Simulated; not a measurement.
## Molecular dynamics of C$_{2}$H$_{6}$O$_{3}$Si (part 1 of 2)

C$_{2}$H$_{6}$O$_{3}$Si, computed with UKS PBE/def2-SVP.

The geometry comes from this level: PBE0-D4/def2-TZVP. Figures and captions count atoms from 1; the log counts them from 0 in places.

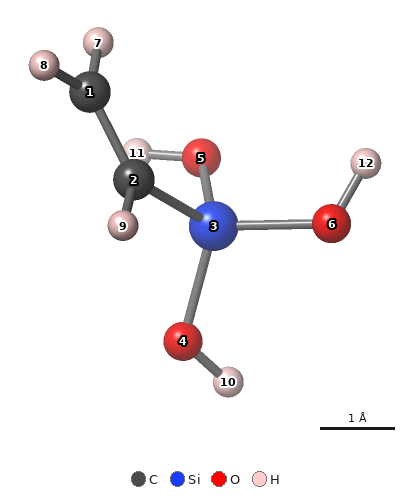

The structure as given in the input (ball-and-stick view, seen at a tilt; atoms are numbered from 1 in the order of the input). Bond lengths as drawn: C–C 1.33 Å, C–H 1.09 Å, C–Si 1.85 Å, H–O 0.96 Å and O–Si 1.63 to 1.64 Å.

The input:
```yaml
crystal:
  periodic: [false, false, false]
  atoms:
    - {symbol: C, position_ang: [-1.486984, -1.381065, 0.024026]}
    - {symbol: C, position_ang: [-0.172869, -1.183199, 0.089498]}
    - {symbol: Si, position_ang: [0.606435, 0.490508, 0.011152]}
    - {symbol: O, position_ang: [1.900002, 0.332175, -0.972975]}
    - {symbol: O, position_ang: [-0.485972, 1.611217, -0.490395]}
    - {symbol: O, position_ang: [1.156907, 1.043588, 1.449757]}
    - {symbol: H, position_ang: [-2.182865, -0.554194, -0.090306]}
    - {symbol: H, position_ang: [-1.929618, -2.371304, 0.086674]}
    - {symbol: H, position_ang: [0.471995, -2.052051, 0.209700]}
    - {symbol: H, position_ang: [2.558905, 1.027829, -0.939262]}
    - {symbol: H, position_ang: [-0.886283, 1.478093, -1.350563]}
    - {symbol: H, position_ang: [0.527248, 1.503203, 2.006694]}
basis:
  gaussian: {orbitals: def2-SVP}
magnetization: {spin_polarized: true, initial_magnetization: 0}
hamiltonian: {xc: {name: PBE}}
md: {timestep: 1 fs, n_steps: 20, ensemble: nvt_nose_hoover, temperature: 1000, initial_velocities: maxwell_boltzmann, seed: 685}
```

Machine: 4 threads of Arm Neoverse V1, 23 GiB of memory available, shared host.

Command:
```bash
dft run in.yaml --threads 4 --pin off --events-out ev --progress --plain --max-ram 10444MiB
```

Output:
```
Functional definition: PBE
  name "PBE"
  cite "Perdew, Burke & Ernzerhof, Phys. Rev. Lett. 77, 3865 (1996) doi:10.1103/PhysRevLett.77.3865"
  parent pbe
  parameter kappa = 0.804
  parameter beta = 0.06672455060314922
  exchange = pbe_x(kappa = kappa, mu = beta*pi^2/3)
  correlation = pbe_c(beta = beta)
1289 factors; their error is unknown
mean field evaluation 1: about -16153.2507 eV, gradient 6.9e1 eV
mean field evaluation 2: about -16121.2143 eV, gradient 1.1e2 eV
mean field evaluation 4: about -16171.2476 eV, gradient 5.1e0 eV
mean field evaluation 8: about -16171.3745 eV, gradient 1.1e-1 eV
mean field evaluation 16: about -16171.3076 eV, gradient 2.9e-4 eV
mean field -16171.30761946 eV, -594.2845937091 hartree, gradient 1.4e-5 eV, S^2 0.000000; 0 other end points of the search recorded, 0 dependent functions left out
the calculation of the forces begins
reference -16171.30765253 eV, -594.2845949245 hartree; 28, 28 occupied and 90, 90 virtual orbitals, 1289 factors
md step     0: t =     0.00 fs  T =  1000.0 K  F+E_penalty+E_count = -16171.30761946 eV  E_kin = 1.292600 eV  conserved = -16170.01501947 eV  (33 SCF iters)
these checks for a lower state are left out or cut short: starts, cluster_reference, orbital_swaps, neighbouring_geometries, increment
1289 factors; their error is unknown
mean field -16171.12688582 eV, -594.2779518703 hartree, gradient 2.5e-5 eV, S^2 0.000000; 0 other end points of the search recorded, 0 dependent functions left out
[... from here on the field's lines of each further geometry are left out, up to the last ...]
md step     1: t =     1.00 fs  T =   873.3 K  F+E_penalty+E_count = -16171.12688582 eV  E_kin = 1.128878 eV  conserved = -16169.99801154 eV  (33 SCF iters)
md step     2: t =     2.00 fs  T =   766.4 K  F+E_penalty+E_count = -16170.98197906 eV  E_kin = 0.990599 eV  conserved = -16169.99141284 eV  (33 SCF iters)
md step     3: t =     3.00 fs  T =   740.7 K  F+E_penalty+E_count = -16170.96447624 eV  E_kin = 0.957466 eV  conserved = -16170.00711310 eV  (32 SCF iters)
md step     4: t =     4.00 fs  T =   678.3 K  F+E_penalty+E_count = -16170.88042119 eV  E_kin = 0.876781 eV  conserved = -16170.00385803 eV  (33 SCF iters)
md step     5: t =     5.00 fs  T =   588.1 K  F+E_penalty+E_count = -16170.75324202 eV  E_kin = 0.760229 eV  conserved = -16169.99338543 eV  (33 SCF iters)
md step     6: t =     6.00 fs  T =   571.2 K  F+E_penalty+E_count = -16170.72941259 eV  E_kin = 0.738273 eV  conserved = -16169.99171490 eV  (32 SCF iters)
md step     7: t =     7.00 fs  T =   647.1 K  F+E_penalty+E_count = -16170.83458719 eV  E_kin = 0.836442 eV  conserved = -16169.99900139 eV  (33 SCF iters)
md step     8: t =     8.00 fs  T =   733.3 K  F+E_penalty+E_count = -16170.95464716 eV  E_kin = 0.947906 eV  conserved = -16170.00797789 eV  (32 SCF iters)
md step     9: t =     9.00 fs  T =   733.5 K  F+E_penalty+E_count = -16170.95405638 eV  E_kin = 0.948077 eV  conserved = -16170.00767202 eV  (34 SCF iters)
md step    10: t =    10.00 fs  T =   663.2 K  F+E_penalty+E_count = -16170.84977351 eV  E_kin = 0.857235 eV  conserved = -16169.99471563 eV  (34 SCF iters)
md step    11: t =    11.00 fs  T =   635.1 K  F+E_penalty+E_count = -16170.81657686 eV  E_kin = 0.820868 eV  conserved = -16169.99839184 eV  (34 SCF iters)
md step    12: t =    12.00 fs  T =   628.1 K  F+E_penalty+E_count = -16170.81613760 eV  E_kin = 0.811921 eV  conserved = -16170.00745253 eV  (34 SCF iters)
md step    13: t =    13.00 fs  T =   566.6 K  F+E_penalty+E_count = -16170.72810014 eV  E_kin = 0.732398 eV  conserved = -16169.99951927 eV  (34 SCF iters)
md step    14: t =    14.00 fs  T =   508.6 K  F+E_penalty+E_count = -16170.64617765 eV  E_kin = 0.657441 eV  conserved = -16169.99313659 eV  (35 SCF iters)
md step    15: t =    15.00 fs  T =   524.1 K  F+E_penalty+E_count = -16170.66630170 eV  E_kin = 0.677390 eV  conserved = -16169.99393885 eV  (35 SCF iters)
md step    16: t =    16.00 fs  T =   605.1 K  F+E_penalty+E_count = -16170.77561912 eV  E_kin = 0.782114 eV  conserved = -16169.99928824 eV  (35 SCF iters)
md step    17: t =    17.00 fs  T =   686.6 K  F+E_penalty+E_count = -16170.88618391 eV  E_kin = 0.887536 eV  conserved = -16170.00536247 eV  (34 SCF iters)
md step    18: t =    18.00 fs  T =   706.6 K  F+E_penalty+E_count = -16170.90926200 eV  E_kin = 0.913339 eV  conserved = -16170.00370051 eV  (34 SCF iters)
md step    19: t =    19.00 fs  T =   698.7 K  F+E_penalty+E_count = -16170.88746227 eV  E_kin = 0.903151 eV  conserved = -16169.99321630 eV  (35 SCF iters)
the calculation of the forces begins
reference -16170.95481422 eV, -594.2716283556 hartree; 28, 28 occupied and 90, 90 virtual orbitals, 1289 factors
1289 factors; their error is unknown
mean field evaluation 192: about -16171.0230 eV, gradient 1.1e-1 eV
mean field -16170.95477966 eV, -594.2716270856 hartree, gradient 1.3e-5 eV, S^2 0.000000; 1 other end points of the search recorded, 0 dependent functions left out
the calculation of the forces begins
reference -16170.95481422 eV, -594.2716283556 hartree; 28, 28 occupied and 90, 90 virtual orbitals, 1289 factors
md step    20: t =    20.00 fs  T =   743.2 K  F+E_penalty+E_count = -16170.95477966 eV  E_kin = 0.960633 eV  conserved = -16170.00426723 eV  (35 SCF iters)
```

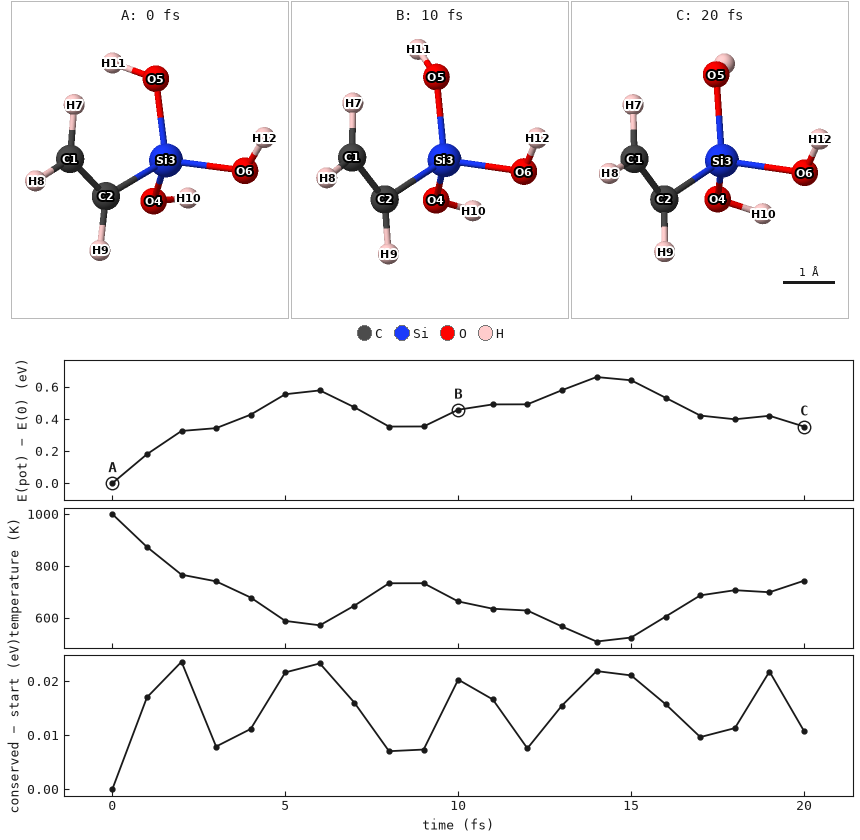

Frames of the molecular dynamics (ball-and-stick, seen at a tilt) above the curves, on which the letters mark them. The trajectory kept here has 21 frames over 20 fs. The temperature starts at 1000 K, ranges from 509 to 1000 K and averages 633 K over the second half. The potential energy ends 0.353 eV above its first value. The conserved quantity stays within 0.024 eV. After an unweighted best fit of the last frame on the first, the root-mean-square displacement is 0.38 Å, and H11 has moved furthest (1.00 Å).

```
Total energy: -16170.95481422 eV, -594.2716283556 hartree
Atom 0 at    -1.504921    -1.404199     0.165755 Å, force    -0.549229    -0.069596    -0.158957 eV/Å
Atom 1 at    -0.156545    -1.276601     0.108623 Å, force    -1.326445     0.738681     0.173401 eV/Å
Atom 2 at     0.582617     0.444297    -0.069682 Å, force     0.401826     1.001712     1.168653 eV/Å
Atom 3 at     1.979546     0.461403    -1.023774 Å, force    -0.576646    -0.049365     0.328796 eV/Å
Atom 4 at    -0.526537     1.675970    -0.550044 Å, force     0.719810    -1.007999    -0.206680 eV/Å
Atom 5 at     1.117016     0.984177     1.500539 Å, force     2.185244    -2.117700    -2.867891 eV/Å
Atom 6 at    -2.121504    -0.560283    -0.173661 Å, force    -0.273158     0.171130     0.013145 eV/Å
Atom 7 at    -2.115360    -2.291195     0.521325 Å, force     0.844202     0.461749    -0.327020 eV/Å
Atom 8 at     0.370098    -2.139991     0.486951 Å, force     1.014186    -0.453540     0.149478 eV/Å
Atom 9 at     2.697609     0.853491    -0.496202 Å, force     0.163649     0.084481    -0.022255 eV/Å
Atom 10 at    -0.024202     2.308691    -1.110376 Å, force    -0.280263    -0.213837     0.142881 eV/Å
Atom 11 at     0.450068     1.401104     1.977406 Å, force    -2.323178     1.454283     1.606448 eV/Å
Dipole moment:    -0.042445     0.136000     0.110389 e Å
```

Trajectory as extended XYZ (Å, eV, eV/Å), 21 frames, from step=0 to step=20:
```
12
Properties=species:S:1:pos:R:3:forces:R:3 step=0 time_fs=0.0 energy=-16171.30762 temperature=1000.0
C    -1.4870   -1.3811    0.0240   -0.4629  -0.1057  -0.0142
C    -0.1729   -1.1832    0.0895    0.5742   0.2898  -0.0220
Si    0.6064    0.4905    0.0112   -0.3097  -0.6630   0.0108
O     1.9000    0.3322   -0.9730    0.4604  -0.6650  -0.7289
O    -0.4860    1.6112   -0.4904   -0.5140   0.8986   0.2737
O     1.1569    1.0436    1.4498    0.8522   0.0672   0.6391
H    -2.1829   -0.5542   -0.0903   -0.3987   0.4847  -0.0826
H    -1.9296   -2.3713    0.0867   -0.2784  -0.5649   0.0402
H     0.4720   -2.0521    0.2097    0.3720  -0.4766   0.0668
H     2.5589    1.0278   -0.9393    0.4578   0.5172   0.0347
H    -0.8863    1.4781   -1.3506   -0.3022  -0.1121  -0.6217
H     0.5272    1.5032    2.0067   -0.4506   0.3298   0.4041
12
Properties=species:S:1:pos:R:3:forces:R:3 step=1 time_fs=1.0 energy=-16171.12689 temperature=873.3
C    -1.4774   -1.3792    0.0311   -1.7069   0.5358  -0.1501
C    -0.1851   -1.1964    0.0891    2.2761   1.1016   0.0244
Si    0.6023    0.4886    0.0133   -0.1387  -0.8442  -0.5801
O     1.9063    0.3411   -0.9756   -0.0956  -0.9616  -0.5806
O    -0.4840    1.6121   -0.4929   -0.3743   0.9241   0.7186
O     1.1525    1.0401    1.4467    2.5463  -1.1477  -0.7399
H    -2.1876   -0.5593   -0.1017   -0.1633   0.4244  -0.0536
H    -1.9262   -2.3346    0.1228   -0.6996  -1.5813   0.1071
H     0.5027   -2.0272    0.2204    0.2465  -0.6719   0.1033
H     2.5849    1.0077   -0.9358    0.6754   0.7664   0.1028
H    -0.8674    1.5587   -1.3611   -0.3879  -0.1611  -0.9566
H     0.5390    1.4750    1.9702   -2.1780   1.6154   2.0048
12
Properties=species:S:1:pos:R:3:forces:R:3 step=2 time_fs=2.0 energy=-16170.98198 temperature=766.4
C    -1.4692   -1.3768    0.0380   -3.2055   0.7008  -0.2639
C    -0.1955   -1.2086    0.0887    4.0883   1.5847   0.0866
Si    0.5980    0.4863    0.0152    0.0257  -0.9529  -1.1617
O     1.9126    0.3494   -0.9786   -0.1747  -0.8210  -0.4334
O    -0.4822    1.6136   -0.4949   -0.6321   0.9002   0.2965
O     1.1496    1.0359    1.4432    2.9511  -1.3613  -0.8576
H    -2.1939   -0.5604   -0.1135    0.1197   0.2750  -0.0081
H    -1.9295   -2.3130    0.1600   -0.8806  -1.9853   0.1595
H     0.5358   -2.0088    0.2322   -0.0565  -0.6273   0.1040
H     2.6174    0.9949   -0.9313    0.4368   0.5703   0.1512
H    -0.8522    1.6377   -1.3808   -0.0900  -0.1736  -0.4271
H     0.5298    1.4623    1.9530   -2.5823   1.8905   2.3539
12
Properties=species:S:1:pos:R:3:forces:R:3 step=3 time_fs=3.0 energy=-16170.96448 temperature=740.7
C    -1.4635   -1.3740    0.0447   -4.7277   0.1405  -0.2477
C    -0.2026   -1.2196    0.0884    5.6307   1.8018   0.1455
Si    0.5938    0.4838    0.0167    0.1762  -0.9839  -1.6922
O     1.9188    0.3572   -0.9818    0.1080  -0.4215  -0.2838
O    -0.4809    1.6156   -0.4968   -1.0491   0.9874  -0.5703
O     1.1485    1.0308    1.4392    1.5020  -0.2705   0.6232
H    -2.1991   -0.5588   -0.1255    0.3560   0.1208   0.0408
H    -1.9412   -2.3105    0.1987   -0.6749  -1.5556   0.1063
H     0.5683   -1.9964    0.2449   -0.4481  -0.4615   0.0768
H     2.6540    0.9875   -0.9253   -0.1339   0.1146   0.1711
H    -0.8378    1.7151   -1.4047    0.3515  -0.3158   0.5343
H     0.4960    1.4677    1.9582   -1.0910   0.8437   1.0958
12
Properties=species:S:1:pos:R:3:forces:R:3 step=4 time_fs=4.0 energy=-16170.88042 temperature=678.3
C    -1.4617   -1.3710    0.0512   -5.7469  -0.8056  -0.0821
C    -0.2051   -1.2292    0.0882    6.4458   1.8493   0.1796
Si    0.5896    0.4809    0.0176    0.3265  -0.9324  -2.1356
O     1.9250    0.3648   -0.9853    0.4227  -0.0557  -0.1346
O    -0.4801    1.6181   -0.4989   -1.3426   1.1388  -1.2687
O     1.1483    1.0256    1.4355   -0.2141   0.9467   2.2356
H    -2.2009   -0.5560   -0.1370    0.4841   0.0183   0.0800
H    -1.9594   -2.3228    0.2384   -0.2260  -0.6453  -0.0609
H     0.5966   -1.9884    0.2584   -0.7925  -0.3059   0.0423
H     2.6894    0.9812   -0.9177   -0.7085  -0.2976   0.1719
H    -0.8201    1.7895   -1.4233    0.6712  -0.5570   1.3154
H     0.4517    1.4812    1.9740    0.6802  -0.3537  -0.3429
12
Properties=species:S:1:pos:R:3:forces:R:3 step=5 time_fs=5.0 energy=-16170.75324 temperature=588.1
C    -1.4644   -1.3686    0.0576   -5.7944  -1.6662   0.1603
C    -0.2025   -1.2372    0.0881    6.2417   1.8081   0.1778
Si    0.5856    0.4777    0.0178    0.4981  -0.7991  -2.4724
O     1.9315    0.3723   -0.9888    0.5101   0.1042   0.0037
O    -0.4802    1.6214   -0.5019   -1.3979   1.2092  -1.4931
O     1.1480    1.0210    1.4333   -1.2582   1.6369   3.1612
H    -2.1980   -0.5531   -0.1478    0.4808  -0.0038   0.0993
H    -1.9797   -2.3413    0.2775    0.2147   0.2495  -0.2696
H     0.6172   -1.9834    0.2722   -0.9891  -0.2374   0.0205
H     2.7180    0.9721   -0.9085   -1.0337  -0.4863   0.1713
H    -0.7960    1.8585   -1.4295    0.7735  -0.7653   1.6158
H     0.4139    1.4912    1.9865    1.7543  -1.0497  -1.1747
12
Properties=species:S:1:pos:R:3:forces:R:3 step=6 time_fs=6.0 energy=-16170.72941 temperature=571.2
C    -1.4719   -1.3676    0.0642   -4.8094  -2.2247   0.3992
C    -0.1949   -1.2438    0.0882    5.0493   1.7430   0.1420
Si    0.5817    0.4742    0.0171    0.7072  -0.5930  -2.6970
O     1.9383    0.3799   -0.9923    0.2577   0.0181   0.1143
O    -0.4811    1.6254   -0.5058   -1.2216   1.0729  -1.1716
O     1.1469    1.0173    1.4329   -1.6475   1.8172   3.4051
H    -2.1906   -0.5502   -0.1577    0.3571   0.0582   0.0927
H    -1.9980   -2.3574    0.3141    0.5066   0.8744  -0.4493
H     0.6284   -1.9806    0.2863   -0.9960  -0.2802   0.0251
H     2.7367    0.9583   -0.8977   -1.0013  -0.4093   0.1888
H    -0.7644    1.9203   -1.4201    0.6736  -0.8172   1.3670
H     0.3929    1.4913    1.9877    2.1242  -1.2595  -1.4163
```
